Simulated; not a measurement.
## Geometry relaxation of Ga4As4HC (part 1 of 4)

- system: Ga4As4HC (slab, 10 atoms in the cell)
- method: DFT PBEsol, scalar-relativistic, plane waves, PAW, spin-polarised

The structure derives from an entry of the Crystallography Open Database. The input holds or restrains some coordinates. Forces given for the steps count only the free coordinates. It belongs to a series of runs on one base structure; here: CH put at a top As site.

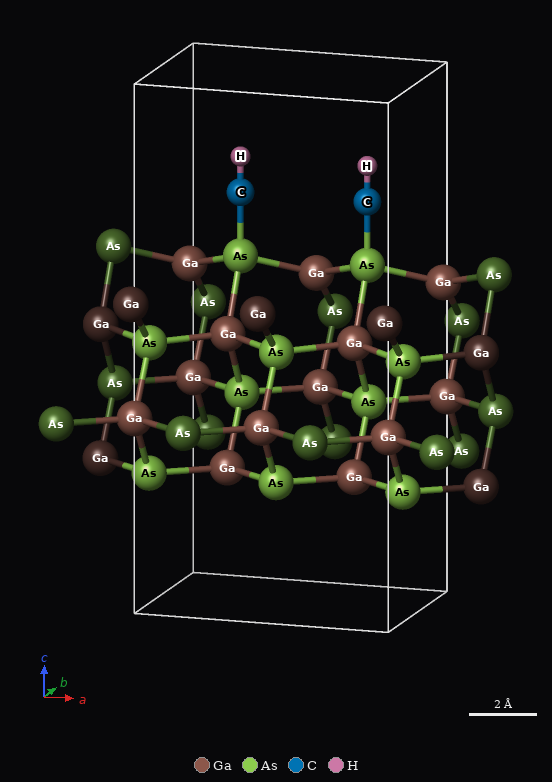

The input geometry (ball-and-stick view of the 2 × 1 repeat of the cell, with the vacuum cut short, seen slightly off an axis; neighbours outside the cell are drawn fainter). An atom can appear more than once, as a periodic image.

The input:
```yaml
crystal:
  lattice:
    - [4.0010046533, 0.0, 0.0]
    - [0.0, 5.6582750437, 0.0]
    - [0.0, 0.0, 26.1015069799]
  atoms:
    - { symbol: Ga, position: [0.5, 0.5, 0.3256516953] }
    - { symbol: As, position: [0.0, 0.25, 0.3256516953] }
    - { symbol: Ga, position: [0.0, 0.0, 0.4022948688] }
    - { symbol: As, position: [0.5, 0.75, 0.4022948688] }
    - { symbol: Ga, position: [0.5, 0.50524586, 0.4833096523] }
    - { symbol: As, position: [0.0, 0.2576007517, 0.4790114682] }
    - { symbol: Ga, position: [0.0, -0.0621054565, 0.5396797168] }
    - { symbol: As, position: [0.5, 0.7252139246, 0.5645668965] }
    - { symbol: C, position: [0.5, 0.7252139246, 0.6396583463], spin: 1.0 }
    - { symbol: H, position: [0.5, 0.7252139246, 0.6818015069] }
basis:
  ecutwfc: 420
kpoints:
  mp_grid: { grid: [7, 5, 1] }
hamiltonian:
  xc: pbesol
scf:
  occupations: { method: gaussian, width: 0.05 }
output:
  forces: true
  eigenvalues: true
  populations: true
  write_density: true
  write_potential: true
  elf: true
  volumetric_format: npy
magnetization:
  spin_polarized: true
relax:
  adjacent_minimum: "off"
  f_tol: 0.03
  max_steps: 70
  constraints: [{ sites: [0, 1, 2, 3] }]
efield:
  axis: 3
  dipole_correction: true
  ramp_width: 0.04
```

Hardware: 2 threads of AMD EPYC (Zen 5), 32 GiB of memory available, shared host.

Command:
```bash
dft run input.yaml --threads 2 --pin off --max-ram 5120MiB --backend cpu --events-out ev --progress --plain --runs-dir out
```

Log:
```
Engine: dft, x86_64-unknown-linux-gnu
Pseudopotentials: kind: paw
Pseudopotential: Ga, paw, valence charge 13, recommended cutoff 420 eV (normal), Ga.paw
Pseudopotential: As, paw, valence charge 15, recommended cutoff 420 eV (normal), As.paw
Pseudopotential: C, paw, valence charge 4, recommended cutoff 420 eV (normal), C.paw
Pseudopotential: H, paw, valence charge 1, recommended cutoff 420 eV (normal), H.paw
Functional definition: PBEsol
  exchange = pbesol_x
  correlation = pbesol_c
Crystal: 10 atoms, lattice volume = 590.906 Å³
Basis set: ecut = 420 eV, 11613 PW (Γ), exchange–correlation on 54×80×360 points (8 copies of the dense FFT grid, shifted against one another)
Bands: 71, of which v1, the nominal top of the filled ones, is band 59 counted from 1 (58 counted from 0)
Symmetry: 2 space group operations
k-points: 12 of 35 (time reversal used)
Non-local potential: Ga, projectors of the file, l = 0: 2, l = 1: 2, l = 2: 3, l = 3: 1
Non-local potential: As, projectors of the file, l = 0: 2, l = 1: 2, l = 2: 3, l = 3: 1
Non-local potential: C, projectors of the file, l = 0: 2, l = 1: 2, l = 2: 1
Non-local potential: H, projectors of the file, l = 0: 2, l = 1: 1
PAW form: soft (Blöchl's): semilocal exchange-correlation on the pseudo side does not see the compensation charge
PAW frozen core: Ga, regenerated for the run's functional, and the local potential with it (the file was generated under x = pbe(κ = 0.804, μ = 0.2195149727645171), c = pbe(β = 0.06672455060314922))
PAW frozen core: As, regenerated for the run's functional, and the local potential with it (the file was generated under x = pbe(κ = 0.804, μ = 0.2195149727645171), c = pbe(β = 0.06672455060314922))
PAW frozen core: C, regenerated for the run's functional, and the local potential with it (the file was generated under x = pbe(κ = 0.804, μ = 0.2195149727645171), c = pbe(β = 0.06672455060314922))
PAW one-centre angular grid: Ga, 590 points (default); XC on 64 Gauss nodes
PAW one-centre angular grid: As, 590 points (default); XC on 64 Gauss nodes
PAW one-centre angular grid: C, 110 points (default); XC on 64 Gauss nodes
PAW one-centre angular grid: H, 110 points (default); XC on 64 Gauss nodes
Initial density: superposition of atomic densities (neutral atoms: chi_scale 0, normalization atom)
Starting moments: Σ|m| = 1 μB on 1 of 10 sites
Initial wavefunctions: pseudopotential atomic-orbital guess
Functional: x = pbesol(κ = 0.804, μ = 0.12345679012345678), c = pbesol(β = 0.046)
SCF iter   1: F=—  HF=-34483.943273 eV  |F-HF|=—  |Δ(HF+E_count)|=         —  Δρ=1.73e-2 (↑1.67e-2 ↓1.73e-2)  dr2=1.62e1  dr2_m=4.98e-2  M=1.003 μB ∫|m|=1.091 μB  β_m=1.00  ethr=3.10e-3  p=0.000 e·Å  D=6.44e-6 V/Å  ΔV_dip=-0.00 eV  dr2_dipole=1.88e0  V_vac-E_F(+/−)=6.22/6.22 eV  ⟨swp⟩=6.7  Hψ=7070  notcnv=0  defer=11
efield: sawtooth ramp at fractional position 0.9837 (placed from the atoms, in the widest stretch of the axis that holds none; the zero of the levels goes with the place), width 0.0400; the density the first Hamiltonian is built on has a dipole p = 0.000 e·Å; the dipole correction subtracts the counter field D = 6.44e-6 V/Å, which shifts the + side's vacuum level by -0.00 eV against the − side's; the planar-averaged density in the ramp window peaks in size at 5.7e-6 e/Å³
preconditioner: auto → LDOS  [metal: Δε(μ)=0.007 eV  Ē_g=13.177 eV  σ=0.050 eV  W_gap=0.08  n_scr=96 (ndim 8)  ℏωp=13.4 eV  f_vac=0.600  D(μ)=6.63/eV (n_scr^D=24)]
spin=Collinear: LDOS preconditioning applied to the charge; magnetization (m = ρ↑ − ρ↓) channel mixes plain (no charge-response kernel on spin).
SCF iter   2: F=—  HF=-34482.697579 eV  |F-HF|=—  |Δ(HF+E_count)|=    1.25e0  Δρ=1.34e-2 (↑1.34e-2 ↓1.12e-2)  dr2=9.63e0  dr2_m=1.60e-2  M=0.884 μB ∫|m|=1.037 μB  β_m=1.00  ethr=3.10e-3  p=-0.023 e·Å  D=-6.99e-3 V/Å  ΔV_dip=0.18 eV  dr2_dipole=1.25e0  V_vac-E_F(+/−)=5.76/5.58 eV  ⟨swp⟩=2.0  Hψ=2139  notcnv=0  defer=148  κ⁻¹=1.0e0(r=1)
SCF iter   3: F=—  HF=-34481.807429 eV  |F-HF|=—  |Δ(HF+E_count)|=   8.90e-1  Δρ=8.69e-3 (↑8.69e-3 ↓5.40e-3)  dr2=1.48e0  dr2_m=5.52e-2  M=1.045 μB ∫|m|=1.287 μB  β_m=1.00  ethr=3.10e-3  p=-0.048 e·Å  D=-1.46e-2 V/Å  ΔV_dip=0.38 eV  dr2_dipole=1.34e-1  V_vac-E_F(+/−)=4.65/4.27 eV  ⟨swp⟩=3.1  Hψ=2289  notcnv=0  defer=148  κ⁻¹=1.7e-2(r=2)
SCF iter   4: F=—  HF=-34481.743070 eV  |F-HF|=—  |Δ(HF+E_count)|=   6.44e-2  Δρ=5.85e-3 (↑5.85e-3 ↓2.61e-3)  dr2=7.97e-1  dr2_m=3.21e-2  M=1.163 μB ∫|m|=1.483 μB  β_m=1.00  ethr=1.26e-3  p=-0.016 e·Å  D=-4.93e-3 V/Å  ΔV_dip=0.13 eV  dr2_dipole=2.61e-2  V_vac-E_F(+/−)=4.65/4.52 eV  ⟨swp⟩=2.1  Hψ=2118  notcnv=0  defer=149  κ⁻¹=5.3e-3(r=3)
SCF iter   5: F=—  HF=-34481.704329 eV  |F-HF|=—  |Δ(HF+E_count)|=   3.87e-2  Δρ=2.37e-3 (↑2.37e-3 ↓1.98e-3)  dr2=1.80e-1  dr2_m=1.15e-2  M=1.268 μB ∫|m|=1.597 μB  β_m=1.00  ethr=6.81e-4  p=0.042 e·Å  D=1.28e-2 V/Å  ΔV_dip=-0.33 eV  dr2_dipole=4.41e-2  V_vac-E_F(+/−)=4.18/4.51 eV  ⟨swp⟩=2.8  Hψ=2139  notcnv=0  defer=149  κ⁻¹=4.1e-4(r=4)
SCF iter   6: F=—  HF=-34481.714055 eV  |F-HF|=—  |Δ(HF+E_count)|=   9.73e-3  Δρ=1.73e-3 (↑1.73e-3 ↓1.72e-3)  dr2=1.28e-1  dr2_m=7.25e-3  M=1.402 μB ∫|m|=1.708 μB  β_m=1.00  ethr=1.54e-4  p=0.059 e·Å  D=1.81e-2 V/Å  ΔV_dip=-0.47 eV  dr2_dipole=5.09e-2  V_vac-E_F(+/−)=4.08/4.55 eV  ⟨swp⟩=2.2  Hψ=1910  notcnv=0  defer=149  κ⁻¹=3.5e-4(r=5)
SCF iter   7: F=—  HF=-34481.731113 eV  |F-HF|=—  |Δ(HF+E_count)|=   1.71e-2  Δρ=1.70e-3 (↑1.43e-3 ↓1.70e-3)  dr2=1.15e-1  dr2_m=8.28e-3  M=1.562 μB ∫|m|=1.842 μB  β_m=1.00  ethr=1.09e-4  p=0.064 e·Å  D=1.96e-2 V/Å  ΔV_dip=-0.51 eV  dr2_dipole=5.25e-2  V_vac-E_F(+/−)=4.08/4.59 eV  ⟨swp⟩=1.8  Hψ=1868  notcnv=0  defer=149  κ⁻¹=4.0e-5(r=6)
SCF iter   8: F=—  HF=-34481.747539 eV  |F-HF|=—  |Δ(HF+E_count)|=   1.64e-2  Δρ=1.19e-3 (↑8.33e-4 ↓1.19e-3)  dr2=9.15e-2  dr2_m=2.57e-3  M=1.642 μB ∫|m|=1.915 μB  β_m=1.00  ethr=9.81e-5  p=0.067 e·Å  D=2.05e-2 V/Å  ΔV_dip=-0.53 eV  dr2_dipole=4.21e-2  V_vac-E_F(+/−)=4.06/4.60 eV  ⟨swp⟩=1.9  Hψ=1994  notcnv=0  defer=144  κ⁻¹=1.3e-5(r=7)
SCF iter   9: F=—  HF=-34481.752649 eV  |F-HF|=—  |Δ(HF+E_count)|=   5.11e-3  Δρ=8.62e-4 (↑5.21e-4 ↓8.62e-4)  dr2=7.56e-2  dr2_m=4.30e-4  M=1.669 μB ∫|m|=1.946 μB  β_m=1.20  ethr=7.82e-5  p=0.072 e·Å  D=2.21e-2 V/Å  ΔV_dip=-0.58 eV  dr2_dipole=3.49e-2  V_vac-E_F(+/−)=4.04/4.62 eV  ⟨swp⟩=1.5  Hψ=1833  notcnv=0  defer=144
Mixer restart at iter 9: flushing history
spin-set hold released at iteration 9 (site moments contracting): the magnetisation degrees of freedom join the quasi-Newton model from the next iteration; the mixer history was flushed
SCF iter  10: F=—  HF=-34481.752229 eV  |F-HF|=—  |Δ(HF+E_count)|=   4.20e-4  Δρ=5.09e-4 (↑4.04e-4 ↓5.09e-4)  dr2=3.98e-2  dr2_m=4.55e-5  M=1.677 μB ∫|m|=1.955 μB  β_m=0.57  ethr=6.46e-5  p=0.081 e·Å  D=2.49e-2 V/Å  ΔV_dip=-0.65 eV  dr2_dipole=1.85e-2  V_vac-E_F(+/−)=3.99/4.64 eV  ⟨swp⟩=1.1  Hψ=1562  notcnv=0  defer=144
density mixer auto → msr1: a metal under ldos (density of states about μ 0.54 of a free-electron gas's, 96 screened modes)
SCF iter  11: F=—  HF=-34481.751436 eV  |F-HF|=—  |Δ(HF+E_count)|=   7.93e-4  Δρ=3.18e-4 (↑3.18e-4 ↓2.85e-4)  dr2=4.28e-4  dr2_m=4.64e-4  M=1.684 μB ∫|m|=1.959 μB  β_m=0.78  ethr=3.41e-5  p=0.102 e·Å  D=3.13e-2 V/Å  ΔV_dip=-0.82 eV  dr2_dipole=1.60e-4  V_vac-E_F(+/−)=3.86/4.67 eV  ⟨swp⟩=2.1  Hψ=1755  notcnv=0  defer=144
SCF iter  12: F=—  HF=-34481.752621 eV  |F-HF|=—  |Δ(HF+E_count)|=   1.19e-3  Δρ=1.41e-4 (↑6.05e-5 ↓1.41e-4)  dr2=7.21e-4  dr2_m=3.52e-5  M=1.679 μB ∫|m|=1.940 μB  β_m=0.78  ethr=3.66e-7  p=0.104 e·Å  D=3.19e-2 V/Å  ΔV_dip=-0.83 eV  dr2_dipole=3.11e-4  V_vac-E_F(+/−)=3.84/4.68 eV  ⟨swp⟩=2.5  Hψ=2911  notcnv=0  defer=145
SCF iter  13: F=—  HF=-34481.752596 eV  |F-HF|=—  |Δ(HF+E_count)|=   2.57e-5  Δρ=3.57e-5 (↑3.57e-5 ↓3.49e-5)  dr2=6.92e-5  dr2_m=1.61e-6  M=1.678 μB ∫|m|=1.937 μB  β_m=0.73  ethr=3.66e-7  p=0.101 e·Å  D=3.09e-2 V/Å  ΔV_dip=-0.81 eV  dr2_dipole=1.86e-5  V_vac-E_F(+/−)=3.86/4.67 eV  ⟨swp⟩=2.0  Hψ=2636  notcnv=0  defer=145
SCF iter  14: F=-34481.752585 eV  HF=-34481.752590 eV  |F-HF|=5.04e-6  |Δ(HF+E_count)|=   6.11e-6  Δρ=1.65e-5 (↑1.65e-5 ↓1.60e-5)  dr2=5.18e-6  dr2_m=5.41e-7  M=1.678 μB ∫|m|=1.937 μB  ethr=1.92e-8  p=0.101 e·Å  D=3.09e-2 V/Å  ΔV_dip=-0.81 eV  dr2_dipole=4.47e-8  V_vac-E_F(+/−)=3.86/4.67 eV  ⟨swp⟩=18.6  Hψ=15650  notcnv=0
SCF 1 converged in 14 iterations: F = -34481.752585 eV  dr2 = 5.18e-6
  greatest PAW one-centre occupation: 0.999 electrons in one spin orbital (limit 2), on the As atom at site 7 (counted from 0), in its partial waves of l = 2
relax step   1: F+E_penalty+E_count = -34481.75258452 eV  Δ(F+E_penalty+E_count) = +0.000e0 eV  max|allowed force component| = 2.940e0 eV/Å  Δτ_max = 0.0000 Å  (14 SCF iters, dr2 threshold 2.25e-5 eV, accepted)
Initial density: handed on by an earlier stage of this run
Starting moments: Σ|m| = 1 μB on 1 of 10 sites; this step starts from the density that it was given
Initial wavefunctions: those handed on with the density
iter 1 solved again at ethr=1.02e-4 eV; its pass at ethr=3.10e-3 eV (dr2=1.20e-1 eV) is discarded
```

Cost: the PBEsol relaxation behind this (10 atoms in its input) needed 23 min of wall time on 2 threads of AMD EPYC 9R45 (Zen 5). The machine was shared with other jobs. The program was a development build.
